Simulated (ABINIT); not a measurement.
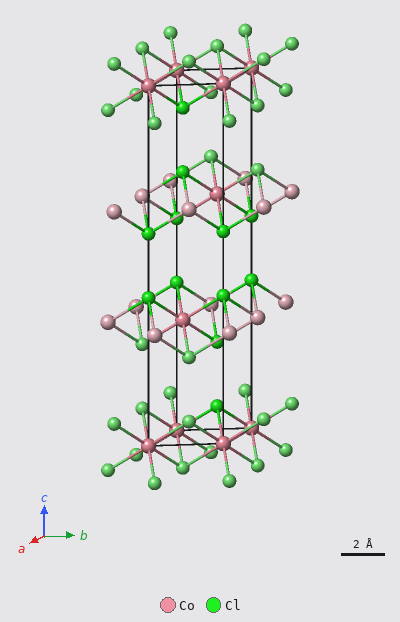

Figure 1. The structure as given in the input (ball-and-stick view of the cell 3 times as large as that of the calculation, set on its symmetry axes, seen slightly off an axis; neighbours outside the cell are drawn fainter). An atom can appear more than once, as a periodic image. Near neighbours in the periodic cell (some may lie outside the picture): Co has 6 Cl at 2.45 Å; Cl has 3 Co at 2.45 Å.

Run report: CoCl2, band-structure run (part 1 of 4)

The run: band-structure run of CoCl2 (3 atoms in the cell). Method and program: Kohn-Sham DFT of a periodic cell, PBEsol, JTH PAW PBE v2.0, spin-polarised (ABINIT 10.8.3).

The structure derives from an entry of the Crystallography Open Database.

## Input
```
# Datasets: ground state, then fixed potential
ndtset 2

# Pseudopotentials
pp_dirpath "./"
pseudos "Co.GGA_PBE-JTH.xml, Cl.GGA_PBE-JTH.xml"

# Structure
acell 6.1391847812 6.1391847812 6.1391847812 Angstrom
rprim
     0.2893706678     0.1670682330     0.9425247064
    -0.2893706678     0.1670682330     0.9425247064
     0.0000000000    -0.3341364659     0.9425247064
ntypat 2
znucl 27 17
natom 3
typat 1 2 2
xred
     0.0000000000     0.0000000000     0.0000000000
     0.4108666667     0.4108666667     0.4108666667
     0.5891333333     0.5891333333     0.5891333333

# Plane-wave basis
ecut 26.0
pawecutdg 48.0
pawxcdev 0

# Exchange and correlation
ixc -116133

# Bands and occupations
occopt 3
tsmear 0.05 eV

# Spin
nsppol 2
spinat
     0.0000000000     0.0000000000     2.0000000000
     0.0000000000     0.0000000000     0.0000000000
     0.0000000000     0.0000000000     0.0000000000

# SCF cycle
nstep 100

# Output
iomode 3
prtwf 0
prteig 0
prtebands 0
enunit 1
prtden1 1

# Dataset 1
kptopt1 1
ngkpt1 8 8 8
nshiftk1 1
shiftk1 0.0 0.0 0.0
nband1 20
tolvrs1 1.0e-9

# Dataset 2: bands along G-L-B1
iscf2 -2
getden2 1
nband2 26
nbdbuf2 4
tolwfr2 1.0e-11
kptopt2 -2
ndivsm2 5
prteig2 1
prtvol2 -3
kptbounds2
     0.0000000000     0.0000000000     0.0000000000
     0.5000000000     0.0000000000     0.0000000000
     0.5000000000     0.1876131448    -0.1876131448
```

Command:
```bash
mpirun --bind-to none -np 4 abinit run.abi > log 2>&1
```

## The program's output
```
.Version 10.8.3 of ABINIT
 DATASET    1 : space group R-3 m (#166); Bravais hR (rhombohedral)
================================================================================
 Values of the parameters that define the memory need for DATASET  1.
     intxc =       0    ionmov =       0      iscf =      17    lmnmax =      18
     lnmax =       6     mgfft =      54  mpssoang =       3    mqgrid =    3001
     natom =       3  nloc_mem =       2    nspden =       2   nspinor =       1
    nsppol =       2      nsym =      12    n1xccc =       1    ntypat =       2
    occopt =       3   xclevel =       2
       mpw =        2722          nfft =      157464          nkpt =          65
Pmy_natom=         1
 PAW method is used; the additional fine FFT grid is defined by:
   mgfftf=        75    nfftf =    421875
================================================================================
================================================================================

 DATASET    2 : space group R-3 m (#166); Bravais hR (rhombohedral)
================================================================================
 Values of the parameters that define the memory need for DATASET  2.
     intxc =       0    ionmov =       0      iscf =      -2    lmnmax =      18
     lnmax =       6     mgfft =      54  mpssoang =       3    mqgrid =    3001
     natom =       3  nloc_mem =       2    nspden =       2   nspinor =       1
    nsppol =       2      nsym =      12    n1xccc =       1    ntypat =       2
    occopt =       3   xclevel =       2
       mpw =        2730          nfft =      157464          nkpt =          14
Pmy_natom=         1
 PAW method is used; the additional fine FFT grid is defined by:
   mgfftf=        75    nfftf =    421875
================================================================================
================================================================================

--------------------------------------------------------------------------------
------------- Echo of variables that govern the present computation ------------
--------------------------------------------------------------------------------
 -outvars: echo values of preprocessed input variables --------
            acell      1.1601377873E+01  1.1601377873E+01  1.1601377873E+01 Bohr
              amu      5.89332000E+01  3.54527000E+01
             ecut      2.60000000E+01 Hartree
           enunit           1
           getden1          0
           getden2          1
             iscf1         17
             iscf2         -2
              ixc     -116133
           jdtset        1    2
           kptopt1          1
           kptopt2         -2
         kptrlatt        8    0    0      0    8    0      0    0    8
          kptrlen1     5.37135754E+01
          kptrlen2     3.00000000E+01
            natom           3
            nband1         20
            nband2         26
           nbdbuf1          0
           nbdbuf2          4
           ndtset           2
           ndivsm1          0
           ndivsm2          5
            ngfft          54      54      54
          ngfftdg          75      75      75
             nkpt1         65
             nkpt2         14
           nspden           2
           nsppol           2
            nstep         100
             nsym          12
           ntypat           2
           occopt           3
        pawecutdg      4.80000000E+01 Hartree
         pawxcdev           0
        prtebands           0
           prteig1          0
           prteig2          1
           prtvol1          0
           prtvol2         -3
            prtwf           0
            rprim      2.8937066780E-01  1.6706823300E-01  9.4252470640E-01
                      -2.8937066780E-01  1.6706823300E-01  9.4252470640E-01
                       0.0000000000E+00 -3.3413646590E-01  9.4252470640E-01
           shiftk1     0.00000000E+00  0.00000000E+00  0.00000000E+00
           shiftk2     5.00000000E-01  5.00000000E-01  5.00000000E-01
          spgroup         166
           spinat      0.0000000000E+00  0.0000000000E+00  2.0000000000E+00
                       0.0000000000E+00  0.0000000000E+00  0.0000000000E+00
                       0.0000000000E+00  0.0000000000E+00  0.0000000000E+00
           tolvrs1     1.00000000E-09
           tolvrs2     0.00000000E+00
           tolwfr1     0.00000000E+00
           tolwfr2     1.00000000E-11
           tsmear      1.83746611E-03 Hartree
            typat      1  2  2
           useylm           1
           xangst      0.0000000000E+00  0.0000000000E+00  0.0000000000E+00
                      -4.7124058681E-17  2.5223858616E-10  7.1322344674E+00
                      -5.1491501474E-17  3.6167953058E-10  1.0226765533E+01
            xcart      0.0000000000E+00  0.0000000000E+00  0.0000000000E+00
                      -8.9051564849E-17  4.7666184622E-10  1.3477969809E+01
                      -9.7304835598E-17  6.8347525814E-10  1.9325786011E+01
             xred      0.0000000000E+00  0.0000000000E+00  0.0000000000E+00
                       4.1086666670E-01  4.1086666670E-01  4.1086666670E-01
                       5.8913333330E-01  5.8913333330E-01  5.8913333330E-01
            znucl       27.00000   17.00000

================================================================================

 chkinp: Checking input parameters for consistency, jdtset=   1.

 chkinp: Checking input parameters for consistency, jdtset=   2.

================================================================================
== DATASET  1 ==================================================================

--- !DatasetInfo
iteration_state: {dtset: 1, }
dimensions: {natom: 3, nkpt: 65, mband: 20, nsppol: 2, nspinor: 1, nspden: 2, mpw: 2722, }
cutoff_energies: {ecut:  26.0, pawecutdg:  48.0, }
electrons: {nelect:   3.10000000E+01, charge:   0.00000000E+00, occopt:   3.00000000E+00, tsmear:   1.83746611E-03, }
meta: {optdriver: 0, ionmov: 0, optcell: 0, iscf: 17, paral_kgb: 0, }
...

 Real(R)+Recip(G) space primitive vectors, cartesian coordinates (Bohr,Bohr^-1):
 R(1)=  3.3570985  1.9382217 10.9345853  G(1)=  0.1489381  0.0859895  0.0304843
 R(2)= -3.3570985  1.9382217 10.9345853  G(2)= -0.1489381  0.0859895  0.0304843
 R(3)=  0.0000000 -3.8764434 10.9345853  G(3)=  0.0000000 -0.1719790  0.0304843
 Unit cell volume ucvol=  4.2689503E+02 bohr^3
 Angles (23,13,12)=  3.36405652E+01  3.36405652E+01  3.36405652E+01 degrees

 Coarse grid specifications (used for wave-functions):

 getcut: wavevector=  0.0000  0.0000  0.0000  ngfft=  54  54  54
         ecut(hartree)=     26.000   => boxcut(ratio)=   2.02926

 Fine grid specifications (used for densities):

 getcut: wavevector=  0.0000  0.0000  0.0000  ngfft=  75  75  75
         ecut(hartree)=     48.000   => boxcut(ratio)=   2.04533

--- Pseudopotential description ------------------------------------------------
- pspini: atom type   1  psp file is ./Co.GGA_PBE-JTH.xml
 Pseudopotential format is: paw10
 basis_size (lnmax)=  6 (lmn_size= 18), orbitals=   0   0   1   1   2   2
 Spheres core radius: rc_sph= 2.10903434
 Shapefunction is SIN type: shapef(r)=[sin(pi*r/rshp)/(pi*r/rshp)]**2
 Radius for shape functions =  1.60384542
 Compensation charge density is not taken into account in XC energy/potential

- pspini: atom type   2  psp file is ./Cl.GGA_PBE-JTH.xml
 Pseudopotential format is: paw10
 basis_size (lnmax)=  4 (lmn_size=  8), orbitals=   0   0   1   1
 Spheres core radius: rc_sph= 1.80364889
 Shapefunction is SIN type: shapef(r)=[sin(pi*r/rshp)/(pi*r/rshp)]**2
 Radius for shape functions =  1.25423680
 Compensation charge density is not taken into account in XC energy/potential

   7.60406092E+02                                ecore*ucvol(ha*bohr**3)
--------------------------------------------------------------------------------

================================================================================

--- !BeginCycle
iteration_state: {dtset: 1, }
solver: {iscf: 17, nstep: 100, nline: 4, wfoptalg: 10, }
tolerances: {tolvrs: 1.00E-09, }
...

     iter   Etot(hartree)      deltaE(h)  residm     nres2   difmagsph maxmagsph
 ETOT  1  -172.47587492641    -1.725E+02 2.338E+01 2.009E+02 7.563E-01 7.563E-01
 ETOT  2  -176.59306288455    -4.117E+00 4.271E-01 1.220E+02 4.844E-01 1.241E+00
 ETOT  3  -176.55746197270     3.560E-02 8.396E-02 4.856E+01 1.159E+00 2.400E+00
 ETOT  4  -176.55563955308     1.822E-03 4.849E-02 3.626E+01 6.062E-01 1.793E+00
 ETOT  5  -176.55622970486    -5.902E-04 2.767E-02 2.752E+01 7.119E-01 2.505E+00
 ETOT  6  -176.55735016987    -1.120E-03 2.639E-02 1.116E+01 1.796E-02 2.502E+00
 ETOT  7  -176.55599994586     1.350E-03 1.047E-02 1.290E+00 1.425E-02 2.495E+00
 ETOT  8  -176.55734724717    -1.347E-03 8.998E-03 1.300E+00 1.266E-02 2.489E+00
 ETOT  9  -176.55774350599    -3.963E-04 5.169E-03 7.710E-01 2.737E-03 2.490E+00
 ETOT 10  -176.55816140222    -4.179E-04 9.068E-03 8.255E-02 4.646E-03 2.491E+00
 ETOT 11  -176.55831988976    -1.585E-04 2.560E-03 8.608E-02 2.060E-03 2.489E+00
 ETOT 12  -176.55841466044    -9.477E-05 2.299E-03 1.273E-02 5.075E-03 2.494E+00
 ETOT 13  -176.55844341930    -2.876E-05 1.812E-03 3.068E-03 2.456E-03 2.496E+00
 ETOT 14  -176.55844965870    -6.239E-06 9.731E-04 4.910E-04 1.171E-03 2.497E+00
 ETOT 15  -176.55845084689    -1.188E-06 7.548E-04 3.491E-04 1.787E-04 2.497E+00
 ETOT 16  -176.55845308871    -2.242E-06 5.732E-04 6.942E-05 1.192E-04 2.497E+00
 ETOT 17  -176.55845348102    -3.923E-07 5.693E-04 3.316E-05 1.942E-05 2.497E+00
 ETOT 18  -176.55845369905    -2.180E-07 9.817E-04 1.611E-05 1.676E-05 2.497E+00
 ETOT 19  -176.55845382370    -1.247E-07 7.259E-04 6.583E-06 1.532E-05 2.497E+00
 ETOT 20  -176.55845388941    -6.571E-08 1.146E-03 1.525E-06 4.321E-06 2.497E+00
 ETOT 21  -176.55845390879    -1.938E-08 7.314E-04 3.210E-07 1.192E-05 2.497E+00
 ETOT 22  -176.55845390927    -4.805E-10 1.067E-03 3.118E-08 5.966E-06 2.497E+00
 ETOT 23  -176.55845390937    -1.045E-10 6.037E-04 3.192E-08 3.099E-06 2.497E+00
 ETOT 24  -176.55845390940    -2.447E-11 8.198E-04 4.833E-09 4.477E-06 2.497E+00
 ETOT 25  -176.55845390941    -9.834E-12 4.202E-04 2.939E-09 1.233E-06 2.497E+00
 ETOT 26  -176.55845390941    -3.922E-12 5.418E-04 2.024E-10 7.272E-07 2.497E+00

 At SCF step   26       nres2   =  2.02E-10 < tolvrs=  1.00E-09 =>converged.

 Cartesian components of stress tensor (hartree/bohr^3)
  sigma(1 1)=  1.70470431E-04  sigma(3 2)= -1.53594604E-13
  sigma(2 2)=  1.70470430E-04  sigma(3 1)=  0.00000000E+00
  sigma(3 3)=  1.62842052E-05  sigma(2 1)=  0.00000000E+00

--- !ResultsGS
iteration_state: {dtset: 1, }
comment   : Summary of ground state results
lattice_vectors:
- [  3.3570985,   1.9382217,  10.9345853, ]
- [ -3.3570985,   1.9382217,  10.9345853, ]
- [  0.0000000,  -3.8764434,  10.9345853, ]
lattice_lengths: [  11.60138,   11.60138,   11.60138, ]
lattice_angles: [ 33.641,  33.641,  33.641, ] # degrees, (23, 13, 12)
lattice_volume:   4.2689503E+02
convergence: {deltae: -3.922E-12, res2:  2.024E-10, residm:  5.418E-04, diffor: null, }
etotal    :  -1.76558454E+02
entropy   :   0.00000000E+00
fermie    :   1.50292931E-01
cartesian_stress_tensor: # hartree/bohr^3
- [  1.70470431E-04,   0.00000000E+00,   0.00000000E+00, ]
- [  0.00000000E+00,   1.70470430E-04,  -1.53594604E-13, ]
- [  0.00000000E+00,  -1.53594604E-13,   1.62842052E-05, ]
pressure_GPa:  -3.5033E+00
xred      :
- [  0.0000E+00,   0.0000E+00,   0.0000E+00, Co]
- [  4.1087E-01,   4.1087E-01,   4.1087E-01, Cl]
- [  5.8913E-01,   5.8913E-01,   5.8913E-01, Cl]
cartesian_forces: # hartree/bohr
- [ -0.00000000E+00,  -0.00000000E+00,  -0.00000000E+00, ]
- [ -5.54241209E-20,  -1.18565044E-18,  -1.60014202E-02, ]
- [  5.54241209E-20,   1.18565044E-18,   1.60014202E-02, ]
force_length_stats: {min:   0.00000000E+00, max:   1.60014202E-02, mean:   1.06676135E-02, }
...

 Integrated electronic and magnetization densities in atomic spheres:
 ------------------------------------------------------------------------------------------------------------
 Radius=ratsph(iatom), smearing ratsm=  0.0000. Diff(up-dn)=approximate z local magnetic moment.
    Atom    Radius    up_density   dn_density  Total(up+dn)  Diff(up-dn)
    1 Co   2.10903     8.850907     6.353974     15.204881     2.496933
    2 Cl   1.80365     2.243115     2.080928      4.324043     0.162187
    3 Cl   1.80365     2.243115     2.080928      4.324043     0.162187
 ------------------------------------------------------------------------------------------------------------
  Sum:                13.337137    10.515829     23.852966     2.821308
 Total magnetization (from the atomic spheres):                2.821308
 Total magnetization (exact up - dn):                          3.000005

================================================================================

 ----iterations are completed or convergence reached----

 Mean square residual over all n,k,spin=   26.280E-08; max=  54.178E-05
 reduced coordinates (array xred) for    3 atoms
       0.000000000000      0.000000000000      0.000000000000
       0.410866666700      0.410866666700      0.410866666700
       0.589133333300      0.589133333300      0.589133333300
 rms dE/dt=  1.4286E-01; max dE/dt=  1.7497E-01; dE/dt below (all hartree)
    1       0.000000000000      0.000000000000      0.000000000000
    2       0.174968893959      0.174968893959      0.174968893959
    3      -0.174968893959     -0.174968893959     -0.174968893959

 cartesian coordinates (angstrom) at end:
    1      0.00000000000000     0.00000000000000     0.00000000000000
    2     -0.00000000000000     0.00000000025224     7.13223446737170
    3     -0.00000000000000     0.00000000036168    10.22676553293594

 cartesian forces (hartree/bohr) at end:
    1     -0.00000000000000    -0.00000000000000    -0.00000000000000
    2     -0.00000000000000    -0.00000000000000    -0.01600142022620
    3      0.00000000000000     0.00000000000000     0.01600142022620
 frms,max,avg= 7.5431418E-03 1.6001420E-02   0.000E+00  0.000E+00  0.000E+00 h/b

 cartesian forces (eV/Angstrom) at end:
    1     -0.00000000000000    -0.00000000000000    -0.00000000000000
    2     -0.00000000000000    -0.00000000000000    -0.82282611114686
    3      0.00000000000000     0.00000000000000     0.82282611114686
 frms,max,avg= 3.8788395E-01 8.2282611E-01   0.000E+00  0.000E+00  0.000E+00 e/A
 length scales= 11.601377872809 11.601377872809 11.601377872809 bohr
              =  6.139184781200  6.139184781200  6.139184781200 angstroms
 Fermi (or HOMO) energy (eV) =   4.08968   Average Vxc (eV)=  -9.40423
 Eigenvalues (   eV  ) for nkpt=  65  k points, SPIN UP:
 kpt#   1, nband= 20, wtk=  0.00195, kpt=  0.0000  0.0000  0.0000 (reduced coord)
 -92.21491  -55.95381  -55.44271  -55.44271  -11.97786  -10.91739   -1.85157   -0.37545
  -0.37545    1.42578    1.78408    1.78408    1.83304    1.83304    2.46483    3.63077
   3.63077    7.71475    9.66635   12.60074
 prteigrs : prtvol=0 or 1, do not print more k-points.

 Eigenvalues (   eV  ) for nkpt=  65  k points, SPIN DOWN:
 kpt#   1, nband= 20, wtk=  0.00195, kpt=  0.0000  0.0000  0.0000 (reduced coord)
 -89.26690  -52.87932  -52.66244  -52.66244  -11.73989  -10.67178   -1.48106    0.85718
   0.85718    2.06069    2.06069    2.71544    3.50220    3.50220    4.08510    5.67058
   5.67058    8.06870    9.88257   12.90830
 prteigrs : prtvol=0 or 1, do not print more k-points.

--- !EnergyTerms
iteration_state     : {dtset: 1, }
comment             : Components of total free energy in Hartree
kinetic             :  2.45299767479627E+01
hartree             :  7.35915853230625E+01
xc                  : -1.22493888322283E+01
Ewald energy        : -8.27461510806506E+01
psp_core            :  1.78124841321648E+00
local_psp           : -2.13078884932685E+02
PAW spherical_terms :  3.16141734920136E+01
internal            : -1.76557440869308E+02
'-kT*entropy'       : -1.01244949285208E-03
total_energy        : -1.76558453318801E+02
total_energy_eV     : -4.80440026825090E+03
...
```

Timing: the PBEsol band structure behind this (3 atoms in its input) took 4.3 min on 4 MPI ranks of Arm Neoverse V2. The host was shared with other jobs.
